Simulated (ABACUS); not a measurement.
# Sr: geometry relaxation (part 1 of 2)

System: Sr (Fm-3m, 1 atom in the cell).
Method: Kohn-Sham DFT of a periodic cell, r2SCAN, SG15 ONCV 1.2 PBE, no spin polarisation (ABACUS 3.10.1).

The structure derives from an entry of the Crystallography Open Database.

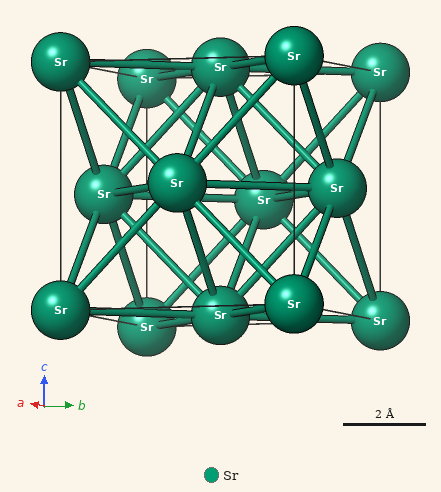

*The starting structure (ball-and-stick view of the cell 4 times as large as that of the calculation, set on its symmetry axes, seen at an oblique angle).*

**Input**
```
INPUT_PARAMETERS
suffix              Sr
calculation         cell-relax
basis_type          pw
pseudo_dir          ./
symmetry            1
dft_functional      MGGA_X_R2SCAN+MGGA_C_R2SCAN
ecutwfc             79
pseudo_rcut         10
nspin               1
nbands              9
ks_solver           dav
smearing_method     fd
smearing_sigma      0.00367493
scf_thr             1e-08
scf_nmax            100
mixing_type         broyden
mixing_beta         0.7
cal_force           1
cal_stress          1
mixing_tau          1
relax_nmax          60
force_thr_ev        0.005
relax_method        cg
out_stru            1
stress_thr          1
kpar                4
```

**File STRU**
```
ATOMIC_SPECIES
Sr 87.6200 Sr_ONCV_PBE-1.2.upf

LATTICE_CONSTANT
1.8897261246

LATTICE_VECTORS
0.0000000000 3.0423500000 3.0423500000
3.0423500000 0.0000000000 3.0423500000
3.0423500000 3.0423500000 0.0000000000

ATOMIC_POSITIONS
Direct

Sr
0.0
1
0.0000000000 0.0000000000 0.0000000000 1 1 1
```

**File KPT**
```
K_POINTS
0
Gamma
5 5 5 0 0 0
```

Hardware: 4 threads of Intel Xeon @ 2.50GHz (Skylake/Cascade Lake), 16 GiB of memory available, shared host.

Run as:
```bash
OMP_NUM_THREADS=1 mpirun -np 4 abacus > log
```

**What the program printed**
```
ABACUS v3.10.1

               Atomic-orbital Based Ab-initio Computation at UStc

 ------------------------------------------------------------------------------------

 READING GENERAL INFORMATION
                           global_out_dir = OUT.Sr/
                           global_in_card = INPUT
                               pseudo_dir = ./
                              orbital_dir =
                                    DSIZE = 4
                                    GSIZE = 1

 READING UNITCELL INFORMATION
                                    ntype = 1
                  lattice constant (Bohr) = 1.88973
              lattice constant (Angstrom) = 1

 READING ATOM TYPE 1
                               atom label = Sr
                      L=0, number of zeta = 1
                      L=1, number of zeta = 1
                      L=2, number of zeta = 1
             number of atom for this type = 1

                        TOTAL ATOM NUMBER = 1
DIRECT COORDINATES
    atom                   x                   y                   z     mag                  vx                  vy                  vz
taud_Sr1            0.0000000000        0.0000000000        0.0000000000  0.0000        0.0000000000        0.0000000000        0.0000000000

                          Volume (Bohr^3) = 380.062
                             Volume (A^3) = 56.3193

 Lattice vectors: (Cartesian coordinate: in unit of a_0)
                   +0            +3.04235            +3.04235
             +3.04235                  +0            +3.04235
             +3.04235            +3.04235                  +0
 Reciprocal vectors: (Cartesian coordinate: in unit of 2 pi/a_0)
            -0.164347           +0.164347           +0.164347
            +0.164347           -0.164347           +0.164347
            +0.164347           +0.164347           -0.164347
 The esolver type has been set to : ksdft_pw

                PAO radial cut off (Bohr) = 10

 Read in pseudopotential file is Sr_ONCV_PBE-1.2.upf
                     pseudopotential type = NC
          exchange-correlation functional = PBE
                 nonlocal core correction = 0
                        valence electrons = 10
                                     lmax = 2
                           number of zeta = 0
                     number of projectors = 6
                           L of projector = 0
                           L of projector = 0
                           L of projector = 1
                           L of projector = 1
                           L of projector = 2
                           L of projector = 2
 XC functional updated to : MGGA_X_R2SCAN+MGGA_C_R2SCAN
          exchange-correlation functional = MGGA_X_R2SCAN+MGGA_C_R2SCAN
     initial pseudo atomic orbital number = 0

 SETUP THE ELECTRONS NUMBER
            electron number of element Sr = 10
      total electron number of element Sr = 10
            AUTOSET number of electrons:  = 10
                           occupied bands = 5
                                   NBANDS = 9
                                   NLOCAL = 9

%%%%%%%%%%%%%%%%%%%%%%%%%%%%%%%%%%%%%%%%%%%%%%%%%%%%%%%%%%%%%%%%%%%%%%%%%%%%%%%%%%%%%%%%%%%%%%%%%%%%%%%%%%
 Warning: the number of valence electrons in pseudopotential > 2 for Sr: [Kr] 5s2
 Pseudopotentials with additional electrons can yield (more) accurate outcomes, but may be less efficient.
 If you're confident that your chosen pseudopotential is appropriate, you can safely ignore this warning.
%%%%%%%%%%%%%%%%%%%%%%%%%%%%%%%%%%%%%%%%%%%%%%%%%%%%%%%%%%%%%%%%%%%%%%%%%%%%%%%%%%%%%%%%%%%%%%%%%%%%%%%%%%

 SETUP THE PLANE WAVE BASIS
 energy cutoff for charge/potential (unit:Ry) = 316
            fft grid for charge/potential = [ 45, 45, 45 ]
                        fft grid division = [ 1, 1, 1 ]
        big fft grid for charge/potential = [ 45, 45, 45 ]
                                     nbxx = 91125
                                     nrxx = 91125

 SETUP PLANE WAVES FOR CHARGE/POTENTIAL
                    number of plane waves = 35845
                         number of sticks = 1417

 PARALLEL PW FOR CHARGE/POTENTIAL
     PROC   COLUMNS(POT)             PW
        1           1417          35845
 --------------- sum -------------------
        1           1417          35845
                            number of |g| = 354
                                  max |g| = 28.5224
                                  min |g| = 0

----------- Double Check Mixing Parameters Begin ------------
mixing_type: broyden
mixing_beta: 0.7
mixing_gg0: 1
mixing_gg0_min: 0.1
mixing_ndim: 8
----------- Double Check Mixing Parameters End ------------

 LATTICE VECTORS: (CARTESIAN COORDINATE: IN UNIT OF A0)
                   +0            +3.04235            +3.04235
             +3.04235                  +0            +3.04235
             +3.04235            +3.04235                  +0
                       right hand lattice = 1
                                   NORM_A = 4.30253
                                   NORM_B = 4.30253
                                   NORM_C = 4.30253
                           ALPHA (DEGREE) = 60
                           BETA  (DEGREE) = 60
                           GAMMA (DEGREE) = 60

 The lattice vectors have been changed (STRU_SIMPLE.cif)

(for optimal symmetric configuration:)
                             BRAVAIS TYPE = 3
                     BRAVAIS LATTICE NAME = 03. Cubic F (face-centered)
                                    ibrav = 3
                                    IBRAV = 3
                                  BRAVAIS = FACE CENTERED CUBIC
                       LATTICE CONSTANT A = 6.0847
Original cell was already a primitive cell.
                        ROTATION MATRICES = 48
              PURE POINT GROUP OPERATIONS = 48
                   SPACE GROUP OPERATIONS = 48
                              POINT GROUP = O_h
               POINT GROUP IN SPACE GROUP = O_h

 SETUP K-POINTS
                                    nspin = 1
                   Input type of k points = Monkhorst-Pack(Gamma)
                                   nkstot = 125
                       right hand lattice = 1
(for reciprocal lattice: )
                             BRAVAIS TYPE = 2
                     BRAVAIS LATTICE NAME = 02. Cubic I (body-centered)
                                    ibrav = 2
                       right hand lattice = 1
(for k-lattice: )
                             BRAVAIS TYPE = 2
                     BRAVAIS LATTICE NAME = 02. Cubic I (body-centered)
                                    ibrav = 2
                       right hand lattice = 1
                        ROTATION MATRICES = 48
                               nkstot_ibz = 10
K-POINTS REDUCTION ACCORDING TO SYMMETRY
     IBZ    DIRECT_X    DIRECT_Y    DIRECT_Z  WEIGHT  ibz2bz
       1  0.00000000  0.00000000  0.00000000  0.0080       0
       2  0.20000000  0.20000000  0.20000000  0.0640       1
       3  0.40000000  0.40000000  0.40000000  0.0640       2
       4  0.20000000  0.20000000  0.00000000  0.0480       6
       5  0.40000000  0.40000000  0.20000000  0.1920       7
       6 -0.40000000  0.40000000  0.40000000  0.1920       8
       7  0.40000000  0.20000000  0.20000000  0.0960       9
       8  0.40000000  0.40000000  0.00000000  0.0480      12
       9 -0.20000000  0.40000000  0.40000000  0.0960      13
      10 -0.40000000  0.40000000  0.20000000  0.1920      38

                               nkstot now = 10
[... K-POINTS DIRECT COORDINATES: 10 rows ...]

           k-point number in this process = 3
       minimum distributed K point number = 2
[... stars of the k points ...]

[... K-POINTS CARTESIAN COORDINATES: 3 rows ...]

[... K-POINTS DIRECT COORDINATES: 3 rows ...]

 SETUP PLANE WAVES FOR WAVE FUNCTIONS
     energy cutoff for wavefunc (unit:Ry) = 79
              fft grid for wave functions = [ 45, 45, 45 ]
                    number of plane waves = 5029
                         number of sticks = 379

 PARALLEL PW FOR WAVE FUNCTIONS
     PROC   COLUMNS(POT)             PW
        1            379           5029
 --------------- sum -------------------
        1            379           5029

 SETUP NONLOCAL PSEUDOPOTENTIALS IN PLANE WAVE BASIS
 Sr non-local projectors:
 projector 1 L=0
 projector 2 L=0
 projector 3 L=1
 projector 4 L=1
 projector 5 L=2
 projector 6 L=2
      TOTAL NUMBER OF NONLOCAL PROJECTORS = 18

 Init Non-Local PseudoPotential table :
 Init Non-Local-Pseudopotential done.

                                     npwx = 4573

 -------------------------------------------
 STEP OF RELAXATION : 1
 -------------------------------------------
                                 init_chg = atomic

 PW ALGORITHM --------------- ION=   1  ELEC=   1--------------------------------
 Notice: Threshold on eigenvalues was too large.
 hsover_error=0.1 > DRHO=0.0326293
 Origin diag ethr = 0.01
 New diag ethr = 0.000326293

 Density error is 0.0312639376681
                          Error Threshold = 0.000326293094861
----------------------------------------------------------
     Energy           Rydberg                 eV
----------------------------------------------------------
 E_KohnSham     -62.2910266016       -847.5128960518
 E_Harris       -63.3310679417       -861.6633844317
 E_Fermi        0.3600626211         4.8989032835
----------------------------------------------------------

 PW ALGORITHM --------------- ION=   1  ELEC=   2--------------------------------

 Density error is 0.00210971267194
                          Error Threshold = 0.000312639376681
----------------------------------------------------------
     Energy           Rydberg                 eV
----------------------------------------------------------
 E_KohnSham     -62.3044112398       -847.6950033961
 E_Harris       -62.4282395850       -849.3797744655
 E_Fermi        0.3598581697         4.8961215795
----------------------------------------------------------

 PW ALGORITHM --------------- ION=   1  ELEC=   3--------------------------------

 Density error is 0.000408650273446
                          Error Threshold = 2.10971267194e-05
----------------------------------------------------------
     Energy           Rydberg                 eV
----------------------------------------------------------
 E_KohnSham     -62.3064284914       -847.7224495123
 E_Harris       -62.3588905005       -848.4362317643
 E_Fermi        0.3556375617         4.8386972619
----------------------------------------------------------

 PW ALGORITHM --------------- ION=   1  ELEC=   4--------------------------------

 Density error is 1.24836371265e-05
                          Error Threshold = 4.08650273446e-06
----------------------------------------------------------
     Energy           Rydberg                 eV
----------------------------------------------------------
 E_KohnSham     -62.3066312066       -847.7252075941
 E_Harris       -62.2894680297       -847.4916905929
 E_Fermi        0.3537485320         4.8129956947
----------------------------------------------------------

 PW ALGORITHM --------------- ION=   1  ELEC=   5--------------------------------

 Density error is 1.07521098618e-06
                          Error Threshold = 1.24836371265e-07
----------------------------------------------------------
     Energy           Rydberg                 eV
```
